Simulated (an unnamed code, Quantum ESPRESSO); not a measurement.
# AlAs (F-43m): Raman and infrared activity, part 3 of 3

Aim: Raman and infrared lines of AlAs (F-43m).

Quantum ESPRESSO 8.0 development, patched; DFT LDA, scalar-relativistic, plane waves, PseudoDojo norm-conserving pseudopotentials.

So far. Step 5 (Zone-centre response): The acoustic modes at Γ come out as far as 2.4 cm⁻¹ from zero, where they should vanish, a small numerical error; the Born charges miss their sum rule by 0.084 e, too much: mesh or cutoff is short for the field response. Step 6 (Zone-centre analysis): The rule moves no optical mode by more than 0.1 cm⁻¹. The relaxed cell has a = 5.624 Å (conventional setting).

## Step 7: Sum rules set otherwise: a sum rule for molecules or wires on a crystal

This rule also removes rotations, which suits wires and not a crystal; it is tried to see the harm.

Input file dynmat.in:

```
 &input
    fildyn='g.dyn',
    asr='one-dim',
    fileig='dynmat.eig',
    lperm=.true.,
 /
```

The run is started by

```sh
$ dynmat.x -in dynmat.in > dynmat.out
```

Log:

```text
[banner, memory and clock lines left out]
Program DYNMAT v.8.0dev

     Reading Dynamical Matrix from file g.dyn
     ...Force constants read
     ...epsilon and Z* read
     ...Raman cross sections read
asr rotation axis in 1D system=    3
     Acoustic Sum Rule: || Z*(ASR) - Z*(orig)|| =    1.025210E-01
     Acoustic Sum Rule: ||dyn(ASR) - dyn(orig)||=    3.869028E-01
     Message from routine dynmat:
     WARNING: the charges keep any dipole. Ignore the strengths of the modes set to zero; with q typed a rigid rotation may get a frequency
     A direction for q was not specified:TO-LO splitting will be absent

     Polarizability (A^3 units)
     multiply by 0.251123 for Clausius-Mossotti correction (not under assume_isolated = 'mt')
        31.661422    0.000000    0.000000
         0.000000   31.661422    0.000000
         0.000000    0.000000   31.661422

     IR activities are in (D/A)^2/amu units
     Raman activities are in A^4/amu units
     multiply Raman by 0.003977 for Clausius-Mossotti correction (not under assume_isolated = 'mt')

# mode   [cm-1]    [THz]      IR          Raman   depol.fact
    1     -0.00   -0.0000    0.9416        13.6669    0.7500
    2     -0.00   -0.0000    0.0000         0.0002    0.7500
    3      0.00    0.0000    0.3476         5.0790    0.7500
    4      0.00    0.0000    4.1203        60.3392    0.7500
    5    358.95   10.7610    5.4094        79.0846    0.7500
    6    358.95   10.7610    5.4094        79.0846    0.7500

Electronic dielectric permittivity tensor (relative, adimensional)
         9.946335    0.000000    0.000000
         0.000000    9.946335    0.000000
         0.000000    0.000000    9.946335

 ... with zone-center polar mode contributions
        10.953068   -1.006733    0.000000
        -1.006733   10.953068    0.000000
         0.000000    0.000000   11.959801
```

The run ended normally, but on settings that are not sound.

The fault: a sum rule for molecules or wires on a crystal; 1 optical mode is projected out to zero frequency, as if it were a rotation, and the static dielectric tensor is spoilt.

For a crystal the rule has to be 'simple' or 'crystal'.

Zone-centre frequencies as printed; negative means imaginary. Modes:

```
mode  frequency (cm⁻¹)
   1                 0
   2                 0
   3                 0
   4                 0
   5             358.9
   6             358.9
```

## Step 8: The LO-TO splitting (1 0 0)

A longitudinal polar mode sets up a macroscopic field that stiffens it; the term hangs on the direction from which q goes to zero.

Input file dynmat.in:

```
 &input
    fildyn='g.dyn',
    asr='simple',
    fileig='dynmat.eig',
    q(1)=1.0,
    q(2)=0.0,
    q(3)=0.0,
 /
```

The run is started by

```sh
$ dynmat.x -in dynmat.in > dynmat.out
```

Log:

```text
[banner, memory and clock lines left out]
Program DYNMAT v.8.0dev

     Reading Dynamical Matrix from file g.dyn
     ...Force constants read
     ...epsilon and Z* read
     ...Raman cross sections read

     Polarizability (A^3 units)
     multiply by 0.251123 for Clausius-Mossotti correction (not under assume_isolated = 'mt')
        31.661422    0.000000    0.000000
         0.000000   31.661422    0.000000
         0.000000    0.000000   31.661422

     IR activities are in (D/A)^2/amu units
     Raman activities are in A^4/amu units
     multiply Raman by 0.003977 for Clausius-Mossotti correction (not under assume_isolated = 'mt')

# mode   [cm-1]    [THz]      IR          Raman   depol.fact
    1     -0.00   -0.0000    0.0000         0.0002    0.7500
    2     -0.00   -0.0000    0.0000         0.0002    0.7500
    3      0.00    0.0000    0.0000         0.0002    0.7500
    4    358.96   10.7613    5.4094        79.0846    0.7500
    5    358.96   10.7613    5.4094        79.0846    0.7500
    6    393.62   11.8003    5.4094        79.0846    0.7500
```

This step gave:

```
highest mode moved by the LO-TO term : 393.6 cm⁻¹
```

Zone-centre frequencies as printed; negative means imaginary. Modes:

```
mode  frequency (cm⁻¹)
   1                 0
   2                 0
   3                 0
   4               359
   5               359
   6             393.6
```

The field moves one mode, from 359 to 394 cm⁻¹; the others stay.

## Step 9: The same in the unnamed code

A second program on the same cell, potentials, cutoff and meshes tests the implementation of the phonon response, not its convergence. Its field response is summed in its own way. Its k mesh is centred on Γ.

This step: DFT LDA, scalar-relativistic, plane waves, PseudoDojo norm-conserving pseudopotentials (unnamed code).

Input file input.yaml:

```yaml
crystal:
  lattice:
    - [-2.812041434, 0.0, 2.812041434]
    - [0.0, 2.812041434, 2.812041434]
    - [-2.812041434, 2.812041434, 0.0]
  atoms:
    - { symbol: Al, position: [0.0, 0.0, 0.0] }
    - { symbol: As, position: [0.25, 0.25, 0.25] }
kpoints:
  mp_grid: { grid: [8, 8, 8] }
hamiltonian:
  xc: lda
  pseudopotentials: { kind: nc, accuracy: standard }
scf:
  occupations: { method: fixed }
output:
  eigenvalues: true
basis:
  ecutwfc: 1088.455
phonons:
  method: dfpt
  dielectric: true
  rigid_motions: translations
  raman: true
```

The run is started by

```sh
$ dft run input.yaml --threads 4 --pin off --max-ram 8192MiB --backend cpu --events-out ev --progress --plain --runs-dir out
```

Log:

```text
Warning: basis.ecutwfc = 1088.455 eV is below the records' recommended 1088.45545 eV, and the density's cutoff is lower with it unless basis.ecutrho_ratio is high enough to keep the records' density cutoff: compare with a run at a higher cutoff
Engine: dft, aarch64-unknown-linux-gnu
Pseudopotentials: kind: nc
Pseudopotential: Al, nc, valence charge 3, recommended cutoff 598.650497 eV (normal), Al.nc.paw (PseudoDojo's, or run here from an input of PseudoDojo's; its table is named by hamiltonian.pseudopotentials.accuracy)
Pseudopotential: As, nc, valence charge 15, recommended cutoff 1088.45545 eV (normal), As.nc.paw (PseudoDojo's, or run here from an input of PseudoDojo's; its table is named by hamiltonian.pseudopotentials.accuracy)
Functional definition: SPW92
  exchange = slater_x
  correlation = pw_c
Crystal: 2 atoms, lattice volume = 44.473 Å³
Basis set: ecut = 1088.455 eV, 3695 PW (Γ), exchange–correlation on 90×90×90 points (8 copies of the dense FFT grid, shifted against one another)
Bands: 13, of which v1, the nominal top of the filled ones, is band 9 counted from 1 (8 counted from 0)
Symmetry: 24 space group operations
k-points: 95 of 512 (irreducible under 4 space group operations, time reversal used)
Non-local potential: Al, projectors of the file, l = 0: 2, l = 1: 2, l = 2: 2
Non-local potential: As, projectors of the file, l = 0: 2, l = 1: 2, l = 2: 2
Initial density: superposition of atomic densities (chi_scale 0.1, normalization cell, long waves kept (reshape's long-wave potential 0.00 eV rms))
Initial wavefunctions: pseudopotential atomic-orbital guess
Functional: x = slater, c = lda
SCF iter   1: F=—  HF=-2949.162870 eV  |F-HF|=—  |Δ(HF+E_count)|=         —  Δρ=3.83e-2  dr2=6.84e-1  ethr=3.10e-3  ⟨swp⟩=5.2  Hψ=6520  notcnv=0  defer=176
preconditioner: auto → none  [insulator: Δε(μ)=1.816 eV  Ē_g=10.202 eV  n_scr=14 (ndim 8)  ℏωp=15.7 eV  f_vac=0.000  ε∞_Penn≈3.4]
SCF iter   2: F=—  HF=-2948.978714 eV  |F-HF|=—  |Δ(HF+E_count)|=   1.84e-1  Δρ=1.64e-2  dr2=8.88e-2  ethr=3.10e-3  ⟨swp⟩=2.0  Hψ=2199  notcnv=0  defer=176
SCF iter   3: F=—  HF=-2948.958535 eV  |F-HF|=—  |Δ(HF+E_count)|=   2.02e-2  Δρ=3.96e-3  dr2=6.04e-3  ethr=4.93e-4  ⟨swp⟩=3.0  Hψ=2288  notcnv=0  defer=180
SCF iter   4: F=—  HF=-2948.956937 eV  |F-HF|=—  |Δ(HF+E_count)|=   1.60e-3  Δρ=8.87e-4  dr2=1.12e-4  ethr=3.36e-5  ⟨swp⟩=2.1  Hψ=1746  notcnv=0  defer=182
SCF iter   5: F=—  HF=-2948.956908 eV  |F-HF|=—  |Δ(HF+E_count)|=   2.92e-5  Δρ=4.13e-5  dr2=3.70e-7  ethr=6.22e-7  ⟨swp⟩=2.7  Hψ=2103  notcnv=0  defer=180
SCF iter   6: F=—  HF=-2948.956976 eV  |F-HF|=—  |Δ(HF+E_count)|=   6.80e-5  Δρ=9.38e-6  dr2=1.21e-8  ethr=2.06e-9  ⟨swp⟩=2.0  Hψ=1619  notcnv=0  defer=180
SCF iter   7: F=-2948.956976 eV  HF=-2948.956976 eV  |F-HF|=4.09e-12  |Δ(HF+E_count)|=   2.06e-9  Δρ=7.39e-7  dr2=8.62e-11  ethr=1.00e-12  ⟨swp⟩=10.5  Hψ=10376  notcnv=0
SCF 1 converged in 7 iterations: F = -2948.956976 eV  dr2 = 8.62e-11
DFPT response loops at Γ: preconditioner auto → none (the input reference at scf.mixing.eps_inf says where Resta's filter doesn't serve); β = 0.50; Broyden in place of MSR1
── the response to a field inside a basis, on 8×8×8 k-points: an SCF that follows is theirs, and a resumed run solves both again ──
Bands: 10, of which v1, the nominal top of the filled ones, is band 9 counted from 1 (8 counted from 0)
k-points: 60
Initial density: handed on by an earlier stage of this run
Initial wavefunctions: pseudopotential atomic-orbital guess (no wavefunctions were taken with the density)
Eigensolver: Dense (60 Hₖ)
SCF iter   1: F=—  HF=-2948.955418 eV  |F-HF|=—  |Δ(HF+E_count)|=         —  Δρ=1.43e-4  dr2=4.12e-6  ethr=1.00e-1
preconditioner: auto → none  [insulator: Δε(μ)=1.554 eV  Ē_g=7.729 eV  n_scr=14 (ndim 8)  ℏωp=15.7 eV  f_vac=0.002  ε∞_Penn≈5.2]
SCF iter   2: F=—  HF=-2948.955417 eV  |F-HF|=—  |Δ(HF+E_count)|=   1.03e-6  Δρ=6.30e-5  dr2=3.47e-7  ethr=2.29e-8
SCF iter   3: F=—  HF=-2948.955417 eV  |F-HF|=—  |Δ(HF+E_count)|=   6.39e-9  Δρ=2.22e-5  dr2=3.52e-8  ethr=1.93e-9
SCF iter   4: F=—  HF=-2948.955417 eV  |F-HF|=—  |Δ(HF+E_count)|=   8.73e-9  Δρ=3.73e-6  dr2=8.33e-10  ethr=1.96e-10
SCF iter   5: F=-2948.955417 eV  HF=-2948.955417 eV  |F-HF|=9.09e-13  |Δ(HF+E_count)|=  2.60e-10  Δρ=1.12e-7  dr2=1.64e-12  ethr=4.63e-12
SCF 1 converged in 5 iterations: F = -2948.955417 eV  dr2 = 1.64e-12
DFPT response loops at Γ: mixed as the last ones told, above
DFPT response loops at Γ: mixed as the last ones told, above
WARN: field response: ε∞ stands inside a basis, on 8×8×8 points; the force constants stand on the 8×8×8 k-mesh, whose period is 11.26 times the interband length at k = (0.0000, 0.0000, 0.0000), direct gap 1.992 eV, under 14: take them and everything formed from them as unconverged, and compare with a denser kpoints.mp_grid
SCF converged after 7 iterations
Free energy (F): -2948.956976 eV
Harris-Foulkes:  -2948.956976 eV  (|F-HF|=4.09e-12)
Internal energy: -2948.956976 eV  (E = F + TS)
E sigma→0 (E₀):  -2948.956976 eV
Fermi energy:    6.464318 eV
--- Per-component energies (eV) ---
  E_band       = -267.201085
  E_kinetic    = 2091.686948
  E_local      = -2551.725254  (includes V_loc(G=0)·N_el)
  E_nonlocal   = -1370.205514
  E_hartree    = 1013.942019
  E_xc         = -666.811347
  E_vxc        = -464.841125  (∫ρ·V_xc dr)
  E_ewald      = -1465.843828
  E_smearing   = -0.000000  (= −TS)
  E_closure    = 0.000000  (closes the sum)
  Σ components = -2948.956976   (vs F -2948.956976, Δ=0.00e0)
--- Band table (eV; the first three rows and the last of 95) ---
  k-point 0: bands = [... 5 lower, -5.5622, 6.4643, 6.4643, 6.4643, 8.4559, 10.7617, 10.7617, 10.7617]
  k-point 1: bands = [... 5 lower, -5.4066, 5.0020, 6.3005, 6.3005, 9.2225, 11.0475, 11.0475, 11.1548]
  k-point 2: bands = [... 5 lower, -4.9745, 3.0118, 5.9781, 5.9781, 9.0350, 11.3868, 11.3868, 12.9001]
  k-point 94: bands = [... 5 lower, -3.5561, 0.9559, 4.2495, 4.2495, 7.7859, 8.6805, 16.8156, 16.8156]
--- Phonons (Γ-DFPT): 2 representative perturbations + reference, on 95 of 512 k-points (Σ response iterations 6) ---
  k mesh reduced under 4 symmetry operations, with k and −k counted as one. Each operation leaves every solved perturbation unchanged. A smaller set is not considered because the run solves the response to a homogeneous field
  ASR residual: 4.545e-4 → 0.000e0 eV/Å²; symmetrization residual: 2.718e-5 eV/Å²
  ASR residual per site (eV/Å²): 1.81e-4 4.54e-4
  Γ frequencies (cm⁻¹): 0.00 0.00 0.00 358.96 358.96 358.96
  ε∞ (high-frequency dielectric tensor):
        9.394292     0.000000     0.000000
        0.000000     9.394292     0.000000
        0.000000     0.000000     9.394292
  ε⁰ (static dielectric tensor: ions relaxed, cell fixed):
       11.361633    -0.000000     0.000000
       -0.000000    11.361633     0.000000
        0.000000     0.000000    11.361633
  ε⁰ − ε∞ (ionic part):
        1.967341    -0.000000     0.000000
       -0.000000     1.967341     0.000000
        0.000000     0.000000     1.967341
  softest optical mode at Γ: 358.96 cm⁻¹; the repairs (sum rule, projections) moved no ω² at Γ by more than (1.86 cm⁻¹)²
  Born effective charges Z* (e; rows j = field, columns β = displacement):
    site 0:
         2.13192   -0.00000    0.00000
        -0.00000    2.13192    0.00000
         0.00000   -0.00000    2.13192
    site 1:
        -2.13192    0.00000   -0.00000
         0.00000   -2.13192   -0.00000
        -0.00000    0.00000   -2.13192
  Z* charge neutrality: 1.359e-3 e pre-enforcement
  solved inside a basis spanned on kpoints, on 8×8×8 k-points transformed towards the longest dipole: ε∞ is read to err by 3.1e-2, Z* by 1.6e-2 e (field_mesh: kpoints solves on kpoints); Z* is corrected for what the basis lacks
  Raman tensors (in the event stream and the table raman_tensors.tsv): an entry may err by 1.3e-2 Å², one of the second-order susceptibility by 1.2e-1 pm/V (basis, points and sum rule); their sum over the sites missed zero by 5.969e-5 Å² ahead of its enforcement
  optical modes at Γ without the LO–TO term, one row a degenerate level:
      ω (cm⁻¹)  modes    IR ((D/Å)²/amu)  static Raman (Å⁴/amu)  depolarisation
        358.96      3            15.8576               211.3864           0.750
  optical modes at Γ + LO–TO along q̂ = [1.0000, 0.0000, 0.0000]:
      ω (cm⁻¹)  modes    IR ((D/Å)²/amu)  static Raman (Å⁴/amu)  depolarisation
        358.96      2            10.5718               140.9242           0.750
        394.77      1             5.2859               174.7348           0.750
  optical modes at Γ + LO–TO along q̂ = [0.0000, 1.0000, 0.0000]:
      ω (cm⁻¹)  modes    IR ((D/Å)²/amu)  static Raman (Å⁴/amu)  depolarisation
        358.96      2            10.5718               140.9242           0.750
        394.77      1             5.2859               174.7348           0.750
  optical modes at Γ + LO–TO along q̂ = [0.0000, 0.0000, 1.0000]:
      ω (cm⁻¹)  modes    IR ((D/Å)²/amu)  static Raman (Å⁴/amu)  depolarisation
        358.96      2            10.5718               140.9242           0.750
        394.77      1             5.2859               174.7348           0.750
```

Wall time 1.8 min (4 threads); peak memory 1.1 GiB.

This step gave:

```
sum-rule residual before enforcement             : 4.54e-4 eV/Å²
miss of the charge sum rule                      : 0.001359 e
estimated error of the dielectric tensor         : 0.03080
estimated error of the Born charges              : 0.01648 e
mean high-frequency dielectric constant          : 9.394
largest Born charge in size (third of the trace) : 2.132 e
mean static dielectric constant                  : 11.36
highest mode moved by the LO-TO term             : 394.8 cm⁻¹
```

Transverse modes. Infrared lines, with heights relative to the strongest:

```
position (cm⁻¹)  label  IR intensity ((D/Å)²/amu), degenerate modes summed, relative
            359     T2                                                           100
```

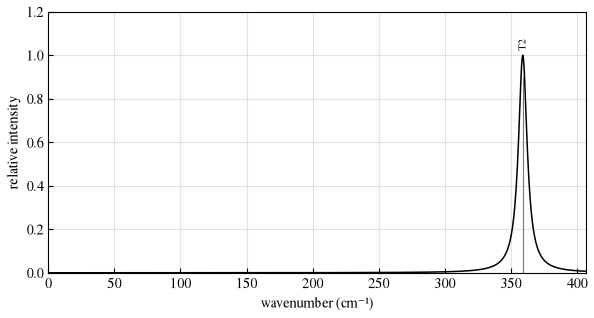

The infrared spectrum, broadened with Lorentzians of width 8 cm⁻¹; bars mark the lines.

Activity x (w_L - w)^4 (n + 1)/w, 532 nm, 300 K. Lines of the Raman spectrum (strongest = 100):

```
position (cm⁻¹)  label  Stokes intensity, strongest 100
            359     T2                              100
```

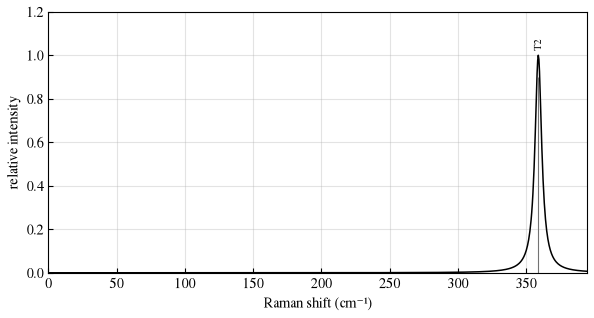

The Raman spectrum, broadened with Lorentzians of width 6 cm⁻¹; bars mark the lines.

The log warns that the force constants on this k mesh are to be taken as unconverged.

## Step 10: The two compared: QE PseudoDojo and the unnamed code, PseudoDojo

Worked out from the results:

| Item | Value |
| --- | --- |
| root-mean-square difference | 0 cm⁻¹ |
| largest difference | 0 cm⁻¹ |

Frequencies side by side, by row:

```
q (reciprocal lattice)  mode  QE PseudoDojo (cm⁻¹)  unnamed, PseudoDojo (cm⁻¹)
                 0 0 0     1                     0                          0
                 0 0 0     2                     0                          0
                 0 0 0     3                     0                          0
                 0 0 0     4                   359                        359
                 0 0 0     5                   359                        359
                 0 0 0     6                   359                        359
```

The two runs side by side. Further quantities:

```
                                                                               quantity  QE PseudoDojo  unnamed, PseudoDojo
                                                                                mean ε∞          9.946               9.394
largest Born charge in size (e; the first before, the second after the charge sum rule)          2.199               2.132
                                                       summed IR intensity ((D/Å)²/amu)          16.23               15.86
                                                         summed Raman activity (Å⁴/amu)          237.2               211.4
```

At the zone centre the largest difference (acoustic modes at Γ apart) is 0.003 % of the highest mode; the summed Raman activity differs by 12 %.

## Step 11: Results

| Property | Result |
| --- | --- |
| space group after relaxation | F-43m |
| volume per atom | 22.2 Å³ |
| gap on the k-mesh | 1.32 eV |
| highest optical zone-centre mode (no LO-TO term) | 359.0 cm⁻¹ |
| highest mode moved by the LO-TO term (probably not converged in the k mesh) | 393.6 cm⁻¹ |
| mean high-frequency dielectric constant (probably not converged in the k mesh) | 9.95 |
| largest Born charge in size (third of the trace) (probably not converged in the k mesh) | 2.20 e |
| mean static dielectric constant (probably not converged in the k mesh) | 12.0 |
| imaginary optical modes at the zone centre (no q mesh in this session) | none |
| largest difference from the unnamed code, PseudoDojo | 0 cm⁻¹ |

In words: The largest Raman activity of AlAs (F-43m) lies at 359 cm⁻¹ and the strongest infrared line at 359 cm⁻¹ (transverse modes). At the LDA level the optical modes of AlAs (F-43m) at the zone centre (no LO-TO term) lie at 359 cm⁻¹. Along the directions run, the highest mode that the macroscopic field moves lies at 394 cm⁻¹. Lattice motion raises the mean dielectric constant from 9.946 to 11.96. The Born charges miss their sum rule by 0.084 e, a sign that the k mesh or the cutoff is short for the field response. The Raman intensities rest on static tensors of the transverse modes; green light lies near or above this gap, where resonance changes them. ε∞, the Born charges and what follows from them are probably not converged in the k mesh. The Lyddane-Sachs-Teller relation holds: (ωLO/ωTO)² is 1.20 and ε₀/ε∞ is 1.20. QE PseudoDojo and the unnamed code, PseudoDojo agree to 0.01 cm⁻¹ (0.003 % of the highest mode compared) on all solved modes but the acoustic ones at Γ, without the LO-TO term. The highest LO mode, which hangs on the field response, is 394 against 395 cm⁻¹. The mean ε∞ is 9.946 against 9.394. These are harmonic frequencies at zero temperature: anharmonic shifts and linewidths and thermal expansion are left out. The unnamed code's log warns that force constants on this k mesh are to be taken as unconverged, an error that the frequencies of both programs share. The build is a development version in which the Raman tensors of release 7.5 are mended; dynmat.x leaves out the electro-optic term of LO lines.

[Host names and launcher messages were left out of these logs when they were recorded.]

[Logs are printed without paths, hosts, clocks, repeated set-up lines and the standing remarks that a program may print on its own settings, such as how far it seeks lower states.]

[Hosts, paths, dates, database ids (printed as entryN), source tags and the programs' standing remarks are cut or masked in the printed files.]
